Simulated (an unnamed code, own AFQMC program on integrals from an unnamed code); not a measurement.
# BSiH (singlet): quantum Monte Carlo beside coupled cluster at distance Si1–B2 = 5.118 Å, 6-31G

Aim: compute BSiH (singlet) with auxiliary-field quantum Monte Carlo on the same integrals as coupled cluster, and set the energies side by side.

Computed with the unnamed code, Gaussian basis, and an in-house AFQMC program on its integrals; all values are calculated. Level: 6-31G, frozen cores.

The runs, in order: Full CI; PBE (unrestricted); CCSD(T) on RHF; r2SCAN (unrestricted); Full CI in the symmetry of the determinant; PBE0 (unrestricted); B3LYP (unrestricted); wB97M-V (unrestricted); Full CI; B2PLYP (unrestricted); CCSDT(Q) on RHF; CCSDTQ on RHF; Phaseless AFQMC, CISD trial on RHF; UHF; CCSD(T) on UHF; Full CI; Full CI (triplet); CCSDT(Q) on UHF; CCSDTQ on UHF; Phaseless AFQMC, CISD trial on UHF.

9 further runs of the same task are left out: 9 that didn't finish.

### 1 The geometry

The geometry derives from a PBE0/def2-TZVP stationary point (not a proven minimum). One bond is set to the value named and the two fragments are kept rigid.

3 atoms, charge 0, spin multiplicity 1.

Atoms are counted from 1 here; the program's logs count them from 0.

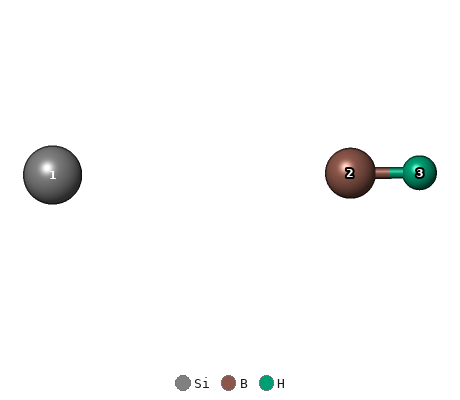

The geometry (silicon grey, boron brown, hydrogen teal); atoms are numbered from 1 in the order of the file.

### 2 Full CI

in.yaml reads:

```yaml
crystal:
  periodic: [false, false, false]
  atoms:
    - {symbol: Si, position_ang: [0.000000, 0.000000, 3.807322]}
    - {symbol: B, position_ang: [0.000000, 0.000000, -1.310678]}
    - {symbol: H, position_ang: [0.000000, 0.000000, -2.496644]}
basis:
  gaussian: {orbitals: 6-31G}
correlation: {method: fci, electrons: outside_noble_gas}
```

Run with:

```
$ dft run in.yaml --threads 1 --pin off --events-out ev --progress --plain --max-ram 16896MiB --backend cuda --devices 0, --max-vram 18GiB
```

The program printed, cut to the lines that bear on the results:

```text
Functional definition: HF
  name "HF"
  cite "Fock, Z. Phys. 61, 126 (1930) doi:10.1007/BF01340294"
  parent pbe
[...]
476 factors; integrals over basis functions are off by at most 1.1e-7 eV
[...]
mean field -8541.09156396 eV, -313.8793256157 hartree, gradient 1.5e-6 eV, S^2 0.000000; 8 other end points of the search recorded, 0 dependent functions left out; unrestricted orbitals would lower it
[...]
determinant -8541.09156396 eV, -313.8793256157 hartree, with singles and doubles -8543.82085337 eV, -313.9796251516 hartree
determinant -8540.95906247 eV, -313.8744562757 hartree, with singles and doubles -8543.72516366 eV, -313.9761086197 hartree
determinant -8541.09156396 eV, -313.8793256157 hartree, with singles and doubles -8543.85285472 eV, -313.9808011794 hartree
determinant -8540.95906247 eV, -313.8744562757 hartree, with singles and doubles -8543.76931304 eV, -313.9777310793 hartree
unrestricted determinant -8542.33625578 eV, -313.9250671965 hartree, S^2 1.4654
6 core orbitals not correlated: weight in the atoms' cores, before any rotation towards them, 1.000 or more for the frozen orbitals, at most 0.000 for the correlated occupied ones
reference -8541.09156396 eV, -313.8793256157 hartree; 4, 4 occupied and 14, 14 virtual orbitals, 476 factors
state -8544.01253611 eV, -313.9866693624 hartree
Total energy: -8544.01253611 eV, -313.9866693624 hartree
```

Wall time 34 s (1 × NVIDIA H100 80GB HBM3 with 1 thread of AMD EPYC 7R13 (Zen 3), shared host); peak host memory 1.5 GiB.

From the report: 2,340,352 determinants, symmetry A2.

### 3 PBE (unrestricted)

in.yaml, as its differences from that of step 2:

```diff
@@ -8,2 +8,4 @@
   gaussian: {orbitals: 6-31G}
-correlation: {method: fci, electrons: outside_noble_gas}
+magnetization: {spin_polarized: true, initial_magnetization: 0}
+hamiltonian: {xc: {name: PBE}}
+output: {orbitals: {seedname: orbitals}}
```

Run with:

```
$ dft run in.yaml --threads 1 --pin off --events-out ev --progress --plain --max-ram 5632MiB --backend cpu
```

The program printed, cut to the lines that bear on the results:

```text
Functional definition: PBE
  name "PBE"
  cite "Perdew, Burke & Ernzerhof, Phys. Rev. Lett. 77, 3865 (1996) doi:10.1103/PhysRevLett.77.3865"
  parent pbe
[...]
298 factors; integrals over basis functions are off by at most 2.7e-4 eV
[...]
mean field -8555.52650994 eV, -314.4098000960 hartree, gradient 8.4e-6 eV, S^2 1.214602; 24 other end points of the search recorded, 0 dependent functions left out
reference -8555.52654428 eV, -314.4098013583 hartree; 10, 10 occupied and 14, 14 virtual orbitals, 298 factors
Total energy: -8555.52654428 eV, -314.4098013583 hartree
```

Wall time 6.5 s (1 thread of AMD EPYC 7R13 (Zen 3), shared host); peak memory 1.5 GiB.

From the report: ⟨S²⟩ of the determinant 1.215 (pure singlet: 0.00). The determinant is far from a pure spin state, so its energy mixes those of several spin states (harmless only where they are near-degenerate, as at dissociation).

### 4 CCSD(T) on RHF

in.yaml, as its differences from that of step 3:

```diff
@@ -8,4 +8,3 @@
   gaussian: {orbitals: 6-31G}
-magnetization: {spin_polarized: true, initial_magnetization: 0}
-hamiltonian: {xc: {name: PBE}}
-output: {orbitals: {seedname: orbitals}}
+magnetization: {spin_polarized: false}
+correlation: {method: ccsd_t, electrons: outside_noble_gas, hamiltonian_folder: ham}
```

Run with:

```
$ dft run in.yaml --threads 1 --pin off --events-out ev --progress --plain --max-ram 16896MiB --backend cuda --devices 0, --max-vram 18GiB
```

The program printed, cut to the lines that bear on the results:

```text
Functional definition: HF
  name "HF"
  cite "Fock, Z. Phys. 61, 126 (1930) doi:10.1007/BF01340294"
  parent pbe
[...]
298 factors; integrals over basis functions are off by at most 2.7e-4 eV
[...]
mean field -8541.09157128 eV, -313.8793258846 hartree, gradient 1.2e-6 eV, S^2 0.000000; 8 other end points of the search recorded, 0 dependent functions left out; unrestricted orbitals would lower it
[...]
reference -8541.09157128 eV, -313.8793258846 hartree; 4, 4 occupied and 14, 14 virtual orbitals, 298 factors
second order -1.64825073 eV of doubles, -0.00000000 eV of singles
cycle   1  -2.76128180 eV  change    4.0e-6 eV  update   8.6e-6
[...]
cycle   7  -2.76131043 eV  change   -9.5e-6 eV  update   4.6e-6
perturbative correction -0.04914482 eV, -0.0018060388 hartree
Total energy: -8543.90202653 eV, -313.9826082101 hartree
```

Run time: 8.5 s. Hardware: 1 × NVIDIA H100 80GB HBM3 with 1 thread of AMD EPYC 7R13 (Zen 3), shared host; peak host memory 1.5 GiB.

From the report: correlation -2.8105 eV; T1 0.009; largest double amplitude 0.41.

This run also writes the integrals to the folder ham.

### 5 r2SCAN (unrestricted)

in.yaml, as its differences from that of step 4:

```diff
@@ -8,3 +8,3 @@
   gaussian: {orbitals: 6-31G}
-magnetization: {spin_polarized: false}
-correlation: {method: ccsd_t, electrons: outside_noble_gas, hamiltonian_folder: ham}
+magnetization: {spin_polarized: true, initial_magnetization: 0}
+hamiltonian: {xc: {name: r2SCAN}}
```

Run with:

```
$ dft run in.yaml --threads 1 --pin off --events-out ev --progress --plain --max-ram 5632MiB --backend cpu
```

The program printed, cut to the lines that bear on the results:

```text
Functional definition: r2SCAN
  name "r2SCAN"
  cite "Furness, Kaplan, Ning, Perdew & Sun, J. Phys. Chem. Lett. 11, 8208 (2020) doi:10.1021/acs.jpclett.0c02405"
  cite "Furness, Kaplan, Ning, Perdew & Sun, J. Phys. Chem. Lett. 11, 9248 (2020) doi:10.1021/acs.jpclett.0c03077"
  parent r2scan
[...]
298 factors; integrals over basis functions are off by at most 2.7e-4 eV
[...]
mean field -8559.44490649 eV, -314.5537985134 hartree, gradient 8.3e-6 eV, S^2 1.403856; 20 other end points of the search recorded, 0 dependent functions left out
reference -8559.44491781 eV, -314.5537989294 hartree; 10, 10 occupied and 14, 14 virtual orbitals, 298 factors
Total energy: -8559.44491781 eV, -314.5537989294 hartree
```

Run time: 10 s. Hardware: 1 thread of AMD EPYC 7R13 (Zen 3), shared host; peak memory 1.5 GiB.

From the report: ⟨S²⟩ of the determinant 1.404 (pure singlet: 0.00). The determinant is far from a pure spin state, so its energy mixes those of several spin states (harmless only where they are near-degenerate, as at dissociation).

### 6 Full CI in the symmetry of the determinant

in.yaml, as its differences from that of step 5:

```diff
@@ -7,4 +7,3 @@
 basis:
-  gaussian: {orbitals: 6-31G}
-magnetization: {spin_polarized: true, initial_magnetization: 0}
-hamiltonian: {xc: {name: r2SCAN}}
+  gaussian: {orbitals: 6-31G, occupation: {up: {"A1": 7, "B1": 2, "B2": 1}, down: {"A1": 7, "B1": 2, "B2": 1}}}
+correlation: {method: fci, electrons: outside_noble_gas}
```

Run with:

```
$ dft run in.yaml --threads 1 --pin off --events-out ev --progress --plain --max-ram 16896MiB --backend cuda --devices 0, --max-vram 18GiB
```

The program printed, cut to the lines that bear on the results:

```text
Functional definition: HF
  name "HF"
  cite "Fock, Z. Phys. 61, 126 (1930) doi:10.1007/BF01340294"
  parent pbe
[...]
476 factors; integrals over basis functions are off by at most 1.1e-7 eV
[...]
mean field -8541.09156396 eV, -313.8793256157 hartree, gradient 2.5e-6 eV, S^2 0.000000; 0 other end points of the search recorded, 0 dependent functions left out; unrestricted orbitals would lower it
[...]
unrestricted determinant -8542.33625583 eV, -313.9250671981 hartree, S^2 1.4654
6 core orbitals not correlated: weight in the atoms' cores, before any rotation towards them, 1.000 or more for the frozen orbitals, at most 0.000 for the correlated occupied ones
reference -8541.09156396 eV, -313.8793256157 hartree; 4, 4 occupied and 14, 14 virtual orbitals, 476 factors
state -8544.00919221 eV, -313.9865464764 hartree
Total energy: -8544.00919221 eV, -313.9865464764 hartree
```

Run time: 15 s. Hardware: 1 × NVIDIA H100 80GB HBM3 with 1 thread of AMD EPYC 7R13 (Zen 3), shared host; peak host memory 1.5 GiB.

From the report: 2,341,648 determinants, symmetry A1.

### 7 PBE0 (unrestricted)

in.yaml reads:

```yaml
crystal:
  periodic: [false, false, false]
  atoms:
    - {symbol: Si, position_ang: [0.000000, 0.000000, 3.807322]}
    - {symbol: B, position_ang: [0.000000, 0.000000, -1.310678]}
    - {symbol: H, position_ang: [0.000000, 0.000000, -2.496644]}
basis:
  gaussian: {orbitals: 6-31G}
magnetization: {spin_polarized: true, initial_magnetization: 0}
hamiltonian: {xc: {name: PBE0}}
output: {orbitals: {seedname: orbitals}}
```

Run with:

```
$ dft run in.yaml --threads 1 --pin off --events-out ev --progress --plain --max-ram 5632MiB --backend cpu
```

The program printed, cut to the lines that bear on the results:

```text
Functional definition: PBE0
  name "PBE0"
  cite "Adamo & Barone, J. Chem. Phys. 110, 6158 (1999) doi:10.1063/1.478522"
  cite "Perdew, Burke & Ernzerhof, Phys. Rev. Lett. 77, 3865 (1996) doi:10.1103/PhysRevLett.77.3865"
  parent pbe
[...]
298 factors; integrals over basis functions are off by at most 2.7e-4 eV
[...]
mean field -8556.52073561 eV, -314.4463372154 hartree, gradient 4.7e-6 eV, S^2 1.261958; 20 other end points of the search recorded, 0 dependent functions left out
reference -8556.52076160 eV, -314.4463381708 hartree; 10, 10 occupied and 14, 14 virtual orbitals, 298 factors
Total energy: -8556.52076160 eV, -314.4463381708 hartree
```

Run time: 11 s. Hardware: 1 thread of AMD EPYC 7R13 (Zen 3), shared host; peak memory 1.5 GiB.

From the report: ⟨S²⟩ of the determinant 1.262 (pure singlet: 0.00). The determinant is far from a pure spin state, so its energy mixes those of several spin states (harmless only where they are near-degenerate, as at dissociation).

### 8 B3LYP (unrestricted)

in.yaml, as its differences from that of step 7:

```diff
@@ -9,3 +9,2 @@
 magnetization: {spin_polarized: true, initial_magnetization: 0}
-hamiltonian: {xc: {name: PBE0}}
-output: {orbitals: {seedname: orbitals}}
+hamiltonian: {xc: {name: B3LYP}}
```

Launched as before.

The program printed, cut to the lines that bear on the results:

```text
Functional definition: B3LYP
  name "B3LYP"
  cite "Stephens, Devlin, Chabalowski & Frisch, J. Phys. Chem. 98, 11623 (1994) doi:10.1021/j100096a001"
  cite "Becke, Phys. Rev. A 38, 3098 (1988) doi:10.1103/PhysRevA.38.3098"
  cite "Lee, Yang & Parr, Phys. Rev. B 37, 785 (1988) doi:10.1103/PhysRevB.37.785"
  cite "Vosko, Wilk & Nusair, Can. J. Phys. 58, 1200 (1980) doi:10.1139/p80-159"
[...]
298 factors; integrals over basis functions are off by at most 2.7e-4 eV
[...]
mean field -8561.81016895 eV, -314.6407203054 hartree, gradient 1.6e-6 eV, S^2 1.124147; 19 other end points of the search recorded, 0 dependent functions left out
reference -8561.81040376 eV, -314.6407289348 hartree; 10, 10 occupied and 14, 14 virtual orbitals, 298 factors
Total energy: -8561.81040376 eV, -314.6407289348 hartree
```

It took 6 s on 1 thread of AMD EPYC 7R13 (Zen 3), shared host; peak memory 1.5 GiB.

From the report: ⟨S²⟩ of the determinant 1.124 (pure singlet: 0.00). The determinant is far from a pure spin state, so its energy mixes those of several spin states (harmless only where they are near-degenerate, as at dissociation).

### 9 wB97M-V (unrestricted)

in.yaml, as its differences from that of step 8:

```diff
@@ -9,2 +9,3 @@
 magnetization: {spin_polarized: true, initial_magnetization: 0}
-hamiltonian: {xc: {name: B3LYP}}
+hamiltonian: {xc: {name: wB97M-V}}
+output: {orbitals: {seedname: orbitals}}
```

Same command.

The program printed, cut to the lines that bear on the results:

```text
Functional definition: wB97M-V
  name "wB97M-V"
  cite "Mardirossian & Head-Gordon, J. Chem. Phys. 144, 214110 (2016) doi:10.1063/1.4952647"
  cite "Becke, J. Chem. Phys. 107, 8554 (1997) doi:10.1063/1.475007"
  cite "Vydrov & Van Voorhis, J. Chem. Phys. 133, 244103 (2010) doi:10.1063/1.3521275"
  # Of w^i u^j: cxij and so on, Table III.
[...]
  gx(w, u) = 1 - cx + cx01*u + cx10*w
[...]
298 factors; integrals over basis functions are off by at most 2.7e-4 eV
116 factors; integrals over basis functions are off by at most 1.1e-5 eV
[...]
mean field -8560.09092767 eV, -314.5775393538 hartree, gradient 3.2e-6 eV, S^2 1.000000; 6 other end points of the search recorded, 0 dependent functions left out
reference -8560.09096214 eV, -314.5775406206 hartree; 10, 10 occupied and 14, 14 virtual orbitals, 298 factors
Total energy: -8560.09096214 eV, -314.5775406206 hartree
```

Run time: 6.5 s. Hardware: 1 thread of AMD EPYC 7R13 (Zen 3), shared host; peak memory 1.5 GiB.

From the report: ⟨S²⟩ of the determinant 1.000 (pure singlet: 0.00). The determinant is far from a pure spin state, so its energy mixes those of several spin states (harmless only where they are near-degenerate, as at dissociation).

### 10 Full CI

in.yaml reads:

```yaml
hamiltonian:
  integrals:
    folder: ../ham
correlation: {method: fci}
```

Run with:

```
$ dft run in.yaml --threads 1 --pin off --events-out ev --progress --plain --max-ram 16896MiB --backend cuda --devices 0, --max-vram 18GiB
```

The program printed:

```text
Functional definition: HF
  name "HF"
  cite "Fock, Z. Phys. 61, 126 (1930) doi:10.1007/BF01340294"
  parent pbe
  exchange = exact_x
  correlation = 0
reference -8541.09157128 eV, -313.8793258846 hartree; 4, 4 occupied and 14, 14 virtual orbitals, 298 factors
state -8544.01254784 eV, -313.9866697935 hartree
Total energy: -8544.01254784 eV, -313.9866697935 hartree
```

It took 30 s on 1 × NVIDIA H100 80GB HBM3 with 1 thread of AMD EPYC 7R13 (Zen 3), shared host; peak host memory 1.5 GiB.

From the report: 2,340,352 determinants.

### 11 B2PLYP (unrestricted)

in.yaml reads:

```yaml
crystal:
  periodic: [false, false, false]
  atoms:
    - {symbol: Si, position_ang: [0.000000, 0.000000, 3.807322]}
    - {symbol: B, position_ang: [0.000000, 0.000000, -1.310678]}
    - {symbol: H, position_ang: [0.000000, 0.000000, -2.496644]}
basis:
  gaussian: {orbitals: 6-31G}
magnetization: {spin_polarized: true, initial_magnetization: 0}
hamiltonian: {xc: {name: B2PLYP}}
correlation: {electrons: outside_noble_gas}
```

Run with:

```
$ dft run in.yaml --threads 1 --pin off --events-out ev --progress --plain --max-ram 5632MiB --backend cpu
```

The program printed, cut to the lines that bear on the results:

```text
Functional definition: B2PLYP
  name "B2PLYP"
  cite "Grimme, J. Chem. Phys. 124, 034108 (2006) doi:10.1063/1.2148954"
  cite "Becke, Phys. Rev. A 38, 3098 (1988) doi:10.1103/PhysRevA.38.3098"
  cite "Lee, Yang & Parr, Phys. Rev. B 37, 785 (1988) doi:10.1103/PhysRevB.37.785"
[...]
298 factors; integrals over basis functions are off by at most 2.7e-4 eV
[...]
mean field -8555.89358333 eV, -314.4232897944 hartree, gradient 4.4e-10 eV, S^2 1.271028; 15 other end points of the search recorded, 0 dependent functions left out
6 core orbitals not correlated: weight in the atoms' cores, before any rotation towards them, 1.000 or more for the frozen orbitals, at most 0.000 for the correlated occupied ones
reference -8555.89373400 eV, -314.4232953314 hartree; 4, 4 occupied and 14, 14 virtual orbitals, 298 factors
second order -1.70281541 eV of doubles, -0.00000000 eV of singles
Total energy: -8556.35349416 eV, -314.4401912057 hartree
```

Run time: 17 s. Hardware: 1 thread of AMD EPYC 7R13 (Zen 3), shared host; peak memory 1.5 GiB.

From the report: ⟨S²⟩ of the determinant 1.271 (pure singlet: 0.00). The determinant is far from a pure spin state, so its energy mixes those of several spin states (harmless only where they are near-degenerate, as at dissociation).

### 12 CCSDT(Q) on RHF

in.yaml, as its differences from that of step 11:

```diff
@@ -8,4 +8,3 @@
   gaussian: {orbitals: 6-31G}
-magnetization: {spin_polarized: true, initial_magnetization: 0}
-hamiltonian: {xc: {name: B2PLYP}}
-correlation: {electrons: outside_noble_gas}
+magnetization: {spin_polarized: false}
+correlation: {method: ccsdt_q, electrons: outside_noble_gas}
```

Run with:

```
$ dft run in.yaml --threads 1 --pin off --events-out ev --progress --plain --max-ram 16896MiB --backend cuda --devices 0, --max-vram 18GiB
```

The program printed, cut to the lines that bear on the results:

```text
Functional definition: HF
  name "HF"
  cite "Fock, Z. Phys. 61, 126 (1930) doi:10.1007/BF01340294"
  parent pbe
[...]
476 factors; integrals over basis functions are off by at most 1.1e-7 eV
[...]
mean field -8541.09156396 eV, -313.8793256157 hartree, gradient 1.5e-6 eV, S^2 0.000000; 8 other end points of the search recorded, 0 dependent functions left out; unrestricted orbitals would lower it
[...]
second order -1.64828080 eV of doubles, -0.00000000 eV of singles
cycle   1  -2.22468446 eV  change   -5.8e-1 eV  update   8.9e-2
[...]
the amplitudes didn't converge, or were refused; trying again from the screening CCSD amplitudes
[...]
cycle  12  -2.88988171 eV  change    7.8e-8 eV  update   8.8e-7
perturbative correction -0.00263877 eV, -0.0000969729 hartree
WARN: these amplitudes may be one of several solutions (largest doubles amplitude 0.98, level shift 0.00 eV)
Total energy: -8543.98408444 eV, -313.9856237826 hartree
```

Run time: 19 s. Hardware: 1 × NVIDIA H100 80GB HBM3 with 1 thread of AMD EPYC 7R13 (Zen 3), shared host; peak host memory 1.5 GiB.

From the report: correlation -2.8925 eV; T1 0.009; largest double amplitude 0.98. The report flags that the cluster equations may have other roots.

### 13 CCSDTQ on RHF

in.yaml, as its differences from that of step 12:

```diff
@@ -9,2 +9,2 @@
 magnetization: {spin_polarized: false}
-correlation: {method: ccsdt_q, electrons: outside_noble_gas}
+correlation: {method: ccsdtq, electrons: outside_noble_gas}
```

The command is unchanged.

The program printed:

```text
Functional definition: HF
  name "HF"
  cite "Fock, Z. Phys. 61, 126 (1930) doi:10.1007/BF01340294"
  parent pbe
  exchange = exact_x
  correlation = 0
476 factors; integrals over basis functions are off by at most 1.1e-7 eV
mean field evaluation 1: about -8540.6687 eV, gradient 7.8e0 eV
mean field evaluation 2: about -8540.6667 eV, gradient 7.8e0 eV
mean field evaluation 4: about -8541.0912 eV, gradient 4.3e-1 eV
mean field evaluation 8: about -8541.0916 eV, gradient 1.8e-4 eV
mean field evaluation 16: about -8540.5965 eV, gradient 7.7e0 eV
mean field evaluation 32: about -8540.9704 eV, gradient 2.0e-1 eV
mean field evaluation 64: about -8541.0916 eV, gradient 1.5e-6 eV
mean field evaluation 96: about -8540.9591 eV, gradient 6.0e-6 eV
mean field -8541.09156396 eV, -313.8793256157 hartree, gradient 1.5e-6 eV, S^2 0.000000; 8 other end points of the search recorded, 0 dependent functions left out; unrestricted orbitals would lower it
[... 1 line left out ...]
determinant -8541.09156396 eV, -313.8793256157 hartree, with singles and doubles -8543.82085337 eV, -313.9796251516 hartree
determinant -8540.95906247 eV, -313.8744562757 hartree, with singles and doubles -8543.72516516 eV, -313.9761086748 hartree
determinant -8541.09156396 eV, -313.8793256157 hartree, with singles and doubles -8543.85285472 eV, -313.9808011794 hartree
determinant -8540.95906247 eV, -313.8744562757 hartree, with singles and doubles -8543.76931329 eV, -313.9777310887 hartree
unrestricted determinant -8542.33625578 eV, -313.9250671965 hartree, S^2 1.4654
6 core orbitals not correlated: weight in the atoms' cores, before any rotation towards them, 1.000 or more for the frozen orbitals, at most 0.000 for the correlated occupied ones
[... 1 line left out ...]
second order -1.64828080 eV of doubles, -0.00000000 eV of singles
[... 327 lines left out ...]
the amplitudes didn't converge, or were refused; trying again from the screening CCSD amplitudes
[... 349 lines left out ...]
Error: not converged in 300 cycles: update norm 1.620e-2, energy change -2.958e-5 eV, smallest ratio of the change in the update to the step in singles and doubles: 1.6e-4
```

Wall time 44 s (1 × NVIDIA H100 80GB HBM3 with 1 thread of AMD EPYC 7R13 (Zen 3), shared host); peak host memory 1.5 GiB.

The run did not converge; it gives no energy for the table.

[end of part 1 of 4]
